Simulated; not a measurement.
## Single-point calculation, with input and output: ZrRuP

The run: single-point calculation of ZrRuP (9 atoms in the cell). Method and program: DFT LDA, scalar-relativistic, plane waves, PAW, no spin polarisation.

The structure derives from a Materials Project entry. Figures and captions count atoms from 1; the log counts them from 0 in places.

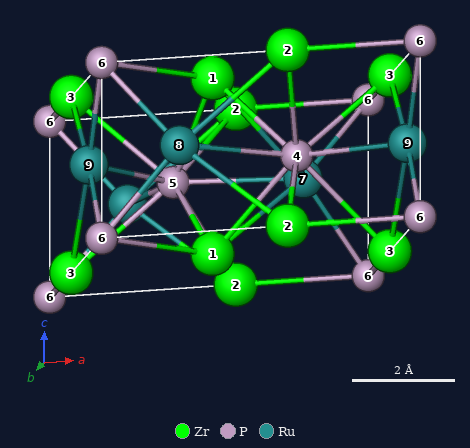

*The structure (ball-and-stick view of the cell of the calculation, seen at an oblique angle; atoms are numbered from 1 in the order of the input).*

### Results in brief

```csv
quantity,value
outcome,converged
space group (tolerance 0.01 Å),P-62m (189)
electrons treated,99
free energy,−31695.3147 eV
Fermi energy,17.835 eV
gap on the k-point mesh,none (metallic)
pressure,−8.49 GPa
largest force (length of the vector),0.547 eV/Å
hardware,"4 threads of Intel Xeon (Granite Rapids), 32 GiB of memory available, shared host"
wall time,5.6 s (CPU time 22 s)
peak memory,0.8 GiB
```

### The input
```yaml
crystal:
  lattice:
    - [6.7273, 0.0, 0.0]
    - [-3.36365, 5.8260126989, 0.0]
    - [0.0, 0.0, 3.5127]
  atoms:
    - { symbol: Zr, position: [0.4159453564, 0.4159453564, 0.0] }
    - { symbol: Zr, position: [0.5840546436, 0.0, 0.0] }
    - { symbol: Zr, position: [0.0, 0.5840546436, 0.0] }
    - { symbol: P, position: [0.6666666667, 0.3333333333, 0.5] }
    - { symbol: P, position: [0.3333333333, 0.6666666667, 0.5] }
    - { symbol: P, position: [0.0, 0.0, 0.0] }
    - { symbol: Ru, position: [0.7558037167, 0.7558037167, 0.5] }
    - { symbol: Ru, position: [0.2441962833, 0.0, 0.5] }
    - { symbol: Ru, position: [0.0, 0.2441962833, 0.5] }
basis:
  ecutwfc: 420
kpoints:
  mp_grid: { grid: [9, 9, 10] }
hamiltonian:
  xc: lda
scf:
  occupations: { method: gaussian, width: 0.15 }
output:
  forces: true
  stress: true
  eigenvalues: true
```

Launched with:
```bash
dft run input.yaml --threads 4 --pin off --max-ram 8192MiB --backend cpu --events-out ev --progress --plain --runs-dir out
```

### Log
```
Engine: dft, x86_64-unknown-linux-gnu
Pseudopotentials: kind: paw
Pseudopotential: Zr, paw, valence charge 12, recommended cutoff 420 eV (normal), Zr.paw
Pseudopotential: P, paw, valence charge 5, recommended cutoff 420 eV (normal), P.paw
Pseudopotential: Ru, paw, valence charge 16, recommended cutoff 420 eV (normal), Ru.paw
Functional definition: SPW92
  exchange = slater_x
  correlation = pw_c
Crystal: 9 atoms, lattice volume = 137.674 Å³
Basis set: ecut = 420 eV, 2687 PW (Γ)
Bands: 60, of which v1, the nominal top of the filled ones, is band 50 counted from 1 (49 counted from 0)
Symmetry: 12 space group operations
Space group: P-62m (ITA 189), of the structure as read, at distance tolerance 5.2e-5 Å
k-points: 72 of 810 (time reversal used)
Non-local potential: Zr, projectors of the file, l = 0: 3, l = 1: 2, l = 2: 2, l = 3: 2
Non-local potential: P, projectors of the file, l = 0: 2, l = 1: 2, l = 2: 2
Non-local potential: Ru, projectors of the file, l = 0: 3, l = 1: 2, l = 2: 2, l = 3: 1
PAW form: soft (Blöchl's): semilocal exchange-correlation on the pseudo side does not see the compensation charge
PAW frozen core: Zr, regenerated for the run's functional, and the local potential with it (the file was generated under x = pbe(κ = 0.804, μ = 0.2195149727645171), c = pbe(β = 0.06672455060314922))
PAW frozen core: P, regenerated for the run's functional, and the local potential with it (the file was generated under x = pbe(κ = 0.804, μ = 0.2195149727645171), c = pbe(β = 0.06672455060314922))
PAW frozen core: Ru, regenerated for the run's functional, and the local potential with it (the file was generated under x = pbe(κ = 0.804, μ = 0.2195149727645171), c = pbe(β = 0.06672455060314922))
PAW one-centre angular grid: Zr, 590 points (default); XC on 64 Gauss nodes
PAW one-centre angular grid: P, 110 points (default); XC on 64 Gauss nodes
PAW one-centre angular grid: Ru, 590 points (default); XC on 64 Gauss nodes
Initial density: superposition of atomic densities (neutral atoms: chi_scale 0, normalization atom), corrected by the library's trained network
Initial wavefunctions: pseudopotential atomic-orbital guess
Functional: x = slater, c = lda
SCF iter   1: F=—  HF=-31695.320668 eV  |F-HF|=—  |Δ(HF+E_count)|=         —  Δρ=6.84e-3  dr2=4.75e-2  ethr=1.77e-3  ⟨swp⟩=5.8  Hψ=14777  notcnv=0
preconditioner: auto → Kerker (q_TF=auto, 2.582 Å⁻¹)  [metal: Δε(μ)=0.013 eV  Ē_g=6.044 eV  σ=0.150 eV  W_gap=0.05  n_scr=32 (ndim 8)  ℏωp=22.6 eV  f_vac=0.000  D(μ)=9.07/eV (n_scr^D=98)]
SCF iter   2: F=—  HF=-31695.317221 eV  |F-HF|=—  |Δ(HF+E_count)|=   3.45e-3  Δρ=3.73e-3  dr2=1.36e-2  ethr=4.80e-5  ⟨swp⟩=1.9  Hψ=5335  notcnv=0
SCF iter   3: F=—  HF=-31695.314926 eV  |F-HF|=—  |Δ(HF+E_count)|=   2.29e-3  Δρ=6.59e-4  dr2=1.38e-3  ethr=1.37e-5  ⟨swp⟩=2.6  Hψ=5884  notcnv=0
SCF iter   4: F=—  HF=-31695.314732 eV  |F-HF|=—  |Δ(HF+E_count)|=   1.93e-4  Δρ=2.42e-4  dr2=1.85e-4  ethr=1.40e-6  ⟨swp⟩=1.2  Hψ=4132  notcnv=0
SCF iter   5: F=—  HF=-31695.314697 eV  |F-HF|=—  |Δ(HF+E_count)|=   3.58e-5  Δρ=4.57e-5  dr2=2.95e-6  ethr=1.87e-7  ⟨swp⟩=2.0  Hψ=5491  notcnv=0
SCF iter   6: F=—  HF=-31695.314694 eV  |F-HF|=—  |Δ(HF+E_count)|=   2.74e-6  Δρ=1.12e-5  dr2=1.89e-7  ethr=2.98e-9  ⟨swp⟩=2.0  Hψ=7705  notcnv=0
SCF iter   7: F=-31695.314694 eV  HF=-31695.314694 eV  |F-HF|=2.66e-9  |Δ(HF+E_count)|=   4.33e-8  Δρ=1.78e-6  dr2=4.62e-9  ethr=1.01e-10  ⟨swp⟩=8.8  Hψ=16121  notcnv=0
SCF 1 converged in 7 iterations: F = -31695.314694 eV  dr2 = 4.62e-9
  greatest PAW one-centre occupation: 0.999 electrons in one spin orbital (limit 2), on the Ru atom at site 6 (counted from 0), in its partial waves of l = 0
```

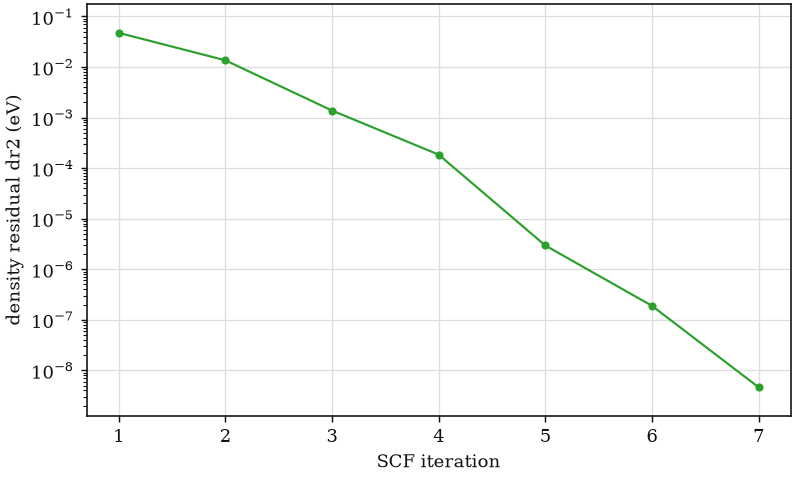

*Convergence of the self-consistent field: density residual dr2 against the SCF iteration.*

The residual falls at every step.

```
SCF converged after 7 iterations
Free energy (F): -31695.314694 eV
Harris-Foulkes:  -31695.314694 eV  (|F-HF|=2.66e-9)
Internal energy: -31695.212361 eV  (E = F + TS)
E sigma→0 (E₀):  -31695.263528 eV
Entropy (-TS):   -0.102333 eV (-11.370 meV/atom)
Fermi energy:    17.834967 eV
--- Per-component energies (eV) ---
  E_band       = -445.203977
  E_kinetic    = 2780.873496
  E_local      = -6958.105900  (includes V_loc(G=0)·N_el)
  E_nonlocal   = 1402.336022
  E_hartree    = 2384.287748
  E_xc         = -1245.068078
  E_vxc        = -1486.313304  (∫ρ·V_xc dr)
  E_paw        = -20193.660412  (= ΣΔE_a)
  E_vpaw       = -952.568096  (= ΣTr[D̂ρ^β])
  E_aug_tail   = -0.000603  (compensation charges beyond the density's cutoff)
  E_ewald      = -9869.052946
  E_core_change = 3.178312  (= ΣΔE_core)
  E_smearing   = -0.102333  (= −TS)
  E_closure    = -0.000000  (closes the sum)
  Σ components = -31695.314694   (vs F -31695.314694, Δ=0.00e0)
--- Forces (eV/Å), atoms counted from 1 ---
  atom   1  Zr    -0.27350639    -0.47372697     0.00000000
  atom   2  Zr     0.54701279     0.00000000     0.00000000
  atom   3  Zr    -0.27350639     0.47372697     0.00000000
  atom   4  P     -0.00000000     0.00000000     0.00000000
  atom   5  P     -0.00000000     0.00000000     0.00000000
  atom   6  P      0.00000000    -0.00000000     0.00000000
  atom   7  Ru     0.25711261     0.44533211     0.00000000
  atom   8  Ru    -0.51422523     0.00000000     0.00000000
  atom   9  Ru     0.25711261    -0.44533211     0.00000000
  max |Σ_I F_I| component: 1.11e-16 eV/Å
--- Stress (GPa, compression-positive) ---
      -13.511702       0.000000       0.000000
        0.000000     -13.511702       0.000000
        0.000000       0.000000       1.539967
  P = ⅓ Tr σ = -8.4945 GPa (-84.945 kbar)
--- Band table (eV; the first three rows and the last of 72) ---
  k-point 0: bands = ["-54.7475", "-54.7245", "-54.7245", "-31.1696", "-31.1445", "-31.1445", "-25.1438", "-24.9570", "-24.9570", "-24.7953", "-24.7953", "-24.7385", "-24.7375", "-24.7064", "-24.7064", "-9.5734", "-9.3779", "-9.3779", "-9.2292", "-9.2275", "-9.1956", "-9.1956", "-9.1900", "-9.1900", "4.9004", "5.9338", "6.7836", "11.5038", "11.5038", "12.0591", "12.0591", "12.1009", "13.1946", "13.4265", "13.4265", "13.5602", "14.2484", "14.2484", "14.7418", "15.2805", "15.2805", "15.3521", "15.3521", "15.5918", "15.5918", "16.2707", "16.9762", "17.4189", "17.4189", "17.6160", "17.7990", "18.4748", "18.6663", "18.6663", "19.1343", "19.1343", "19.6822", "20.2975", "20.2975", "20.4976"]
  k-point 1: bands = ["-54.7474", "-54.7244", "-54.7244", "-31.1681", "-31.1427", "-31.1427", "-25.1433", "-24.9571", "-24.9571", "-24.7950", "-24.7950", "-24.7408", "-24.7382", "-24.7100", "-24.7100", "-9.5678", "-9.3739", "-9.3739", "-9.2572", "-9.2274", "-9.2144", "-9.2144", "-9.1932", "-9.1932", "5.0065", "5.9933", "6.7410", "11.6154", "11.6154", "11.9923", "12.1488", "12.1488", "13.1601", "13.3490", "13.3490", "13.5321", "14.2363", "14.2363", "14.7010", "14.7962", "14.7962", "15.5484", "15.5484", "15.7667", "15.8459", "15.8459", "17.2949", "17.3742", "17.6099", "17.6099", "17.8686", "18.6179", "18.6179", "18.6493", "19.1580", "19.1580", "20.0148", "20.0148", "20.0671", "20.4914"]
  k-point 2: bands = ["-54.7470", "-54.7240", "-54.7240", "-31.1642", "-31.1380", "-31.1380", "-25.1420", "-24.9573", "-24.9573", "-24.7942", "-24.7942", "-24.7496", "-24.7373", "-24.7194", "-24.7194", "-9.5533", "-9.3637", "-9.3637", "-9.3334", "-9.2769", "-9.2769", "-9.2231", "-9.1874", "-9.1874", "5.2937", "6.1624", "6.6297", "11.7293", "11.9015", "11.9015", "12.3436", "12.3436", "12.8917", "13.0868", "13.0868", "13.4703", "14.3656", "14.3656", "14.4809", "14.4809", "14.5442", "15.3136", "15.5395", "15.5395", "16.0526", "16.0526", "16.8078", "17.8502", "17.9087", "18.1767", "18.1767", "18.4492", "18.4492", "18.9882", "18.9882", "19.0091", "19.6674", "19.6674", "19.7154", "20.8445"]
  k-point 71: bands = ["-54.7458", "-54.7230", "-54.7230", "-31.1396", "-31.1396", "-31.1263", "-25.1380", "-24.9571", "-24.9571", "-24.7940", "-24.7940", "-24.7778", "-24.7413", "-24.7413", "-24.7338", "-9.4775", "-9.4775", "-9.4458", "-9.4036", "-9.4036", "-9.2795", "-9.2340", "-9.2138", "-9.2138", "6.0421", "6.5891", "6.5891", "10.5219", "11.7705", "11.7705", "12.8300", "12.8300", "12.9185", "12.9185", "12.9604", "13.0521", "14.7329", "14.7731", "14.7731", "15.0374", "15.2295", "15.3306", "15.3306", "15.5466", "15.5466", "15.8881", "15.8881", "16.7584", "17.2555", "17.2555", "17.7612", "19.5150", "19.7557", "19.7557", "19.9324", "19.9324", "20.0141", "21.1055", "21.1055", "21.2330"]
```

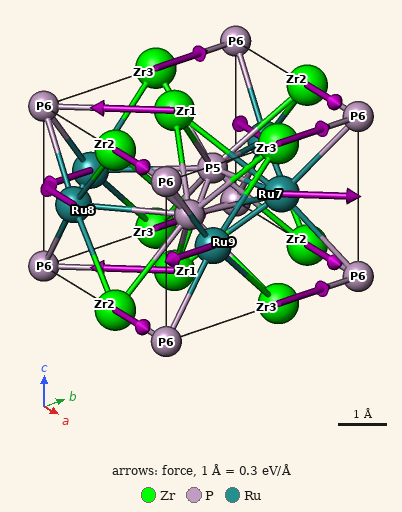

*Forces on the atoms as pink arrows (ball-and-stick view of the cell of the calculation, seen slightly off an axis; atoms are numbered from 1 in the order of the input).*

The largest act on all 3 Zr atoms (0.55 eV/Å); all 3 Ru atoms (0.51 eV/Å). The geometry is not a stationary point of this energy.

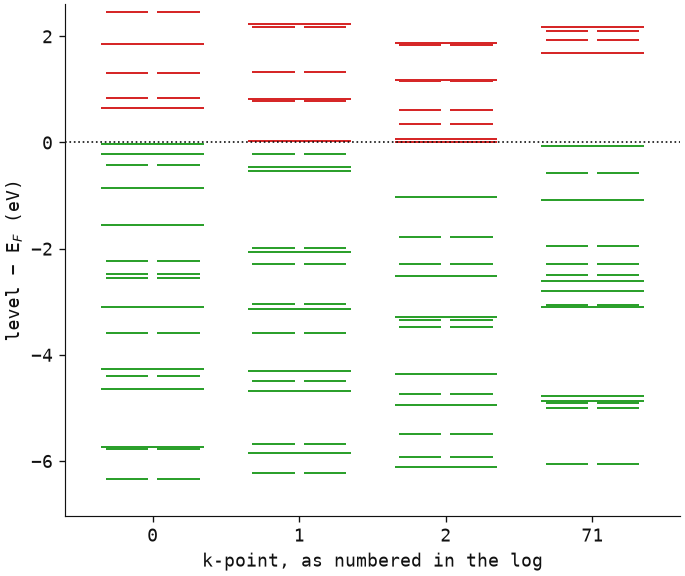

*Kohn–Sham levels near the Fermi level (dotted) at the few k-points that the log prints; levels within 0.02 eV of each other stand side by side.*

The system is metallic on the full mesh.
